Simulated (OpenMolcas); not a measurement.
**C2H5N (n-methylmethanimine): HF/ANO-R0 (sfX2C)**

Aim: a single-point energy of C2H5N (n-methylmethanimine). 

Program for the calculation: OpenMolcas 26.06.

**What was measured.**

From NIST CCCBDB, for the gas: dipole moment 1.53 D.

How close the calculation comes is told at the end.

**1. The structure to begin with**

The species is C2H5N (8 atoms), typed as a singlet with charge 0. As SMILES, `C=NC`. The shape is that of a PBE0-D4/def2-TZVP optimisation.

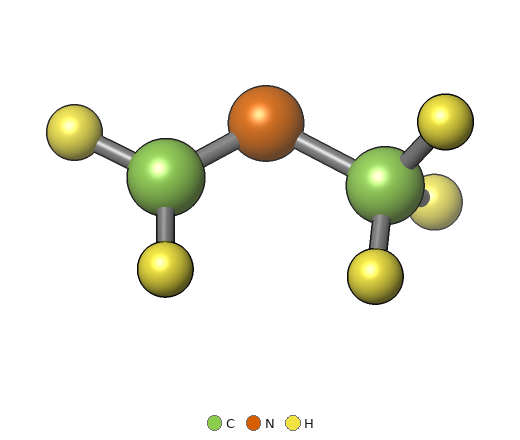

The structure, seen from a chosen angle (carbon green, nitrogen orange, hydrogen yellow).

**2. A single-point energy at HF/ANO-R0 (sfX2C)**

geom.xyz reads:

```xyz
8

C     -0.710300     0.748600    -0.789300
N      0.446000     0.313400    -0.558400
C      0.623700    -0.564000     0.568100
H     -1.585200     0.492200    -0.173900
H     -0.872600     1.413800    -1.636900
H     -0.302900    -0.759200     1.127700
H      1.036200    -1.514100     0.218000
H      1.365100    -0.130600     1.244700
```

step1.input reads:

```
&gateway
 coord
 geom.xyz
 basis
 ANO-R0
 group
 NoSym

&seward

&scf
 prorbitals
 0
```

Started as:

```console
$ export MOLCAS_MEM=1860
$ pymolcas step1.input > step1.log
```

Log:

```text
--- Start Module: gateway ---

                                              &GATEWAY

                       available to each process: 1.9 GB of memory, 1 thread

++    Symmetry information:
      ---------------------

                    Character Table for C1

                             E
                    a        1  x, y, xy, Rz, z, xz, Ry, yz, Rx, I
--

++    Basis set information:
      ----------------------

      Basis set label: C.ANO-R...2S1P.

      Electronic valence basis set:
      ------------------
      Associated Effective Charge   6.000000 au
      Associated Actual Charge      6.000000 au
      Nuclear Model: Finite nucleus - Gaussian distribution
        Gaussian exponent, Xi/bohr**(-2):  6.80775E+08

      Shell  nPrim  nBasis  Cartesian Spherical Contaminant
         s      12       2        X
         p       7       1        X

[... 169 lines left out ...]
      Nuclear repulsion energy =   72.51325428
[... 40 lines left out ...]
++ Convergence information
                                   SCF        iterations: Energy and convergence statistics
[... 15 lines left out ...]
       Convergence after  11 Iterations
[... 3 lines left out ...]
 *                                             SCF/KS-DFT Program, Final results                                             *
 *                                                       Final Results                                                       *
[... 57 lines left out ...]
++    Molecular properties:
      ---------------------

      Charge (e):
                      =   -0.0000
      Dipole Moment (debye):
      Origin of the operator (angstrom)=    0.1125    0.1418   -0.2251
                   X=  7.2048E-02               Y= -4.2088E-01               Z=  5.3779E-01           Total=  6.8669E-01
      Quadrupole Moment (debye*angstrom):
      Origin of the operator (angstrom)=    0.1125    0.1418   -0.2251
                  XX= -2.5875E+01              XY= -9.4749E-01              XZ=  1.4226E+00              YY= -2.4915E+01
                  YZ= -3.6189E-01              ZZ= -2.5359E+01
      In traceless form (debye*angstrom)
                  XX= -7.3765E-01              XY= -1.4212E+00              XZ=  2.1339E+00              YY=  7.0237E-01
                  YZ= -5.4283E-01              ZZ=  3.5273E-02
--

--- Stop Module: scf /rc=_RC_ALL_IS_WELL_ ---

.##################.
.# Happy landing! #.
.##################.

    Timing: Wall=1.31 User=0.91 System=0.40
```

It took 1.4 s on 1 thread of Intel Xeon 6975P-C (Granite Rapids), shared host; peak memory 0.37 GiB.

**3. Results**

At HF/ANO-R0 (sfX2C):

| quantity | value |
| --- | --- |
| total energy | -132.57925 Eh |
| dipole moment | 0.69 D |
| HOMO energy | -11.41 eV |
| LUMO energy | 4.77 eV |
| HOMO–LUMO gap | 16.18 eV |

Mulliken charges run from -0.81 on C3 to +0.32 on H7; they depend strongly on the basis. Experiment gives 1.53 D for the dipole moment (NIST CCCBDB), so the computed value is 0.84 D (55 %) too low.
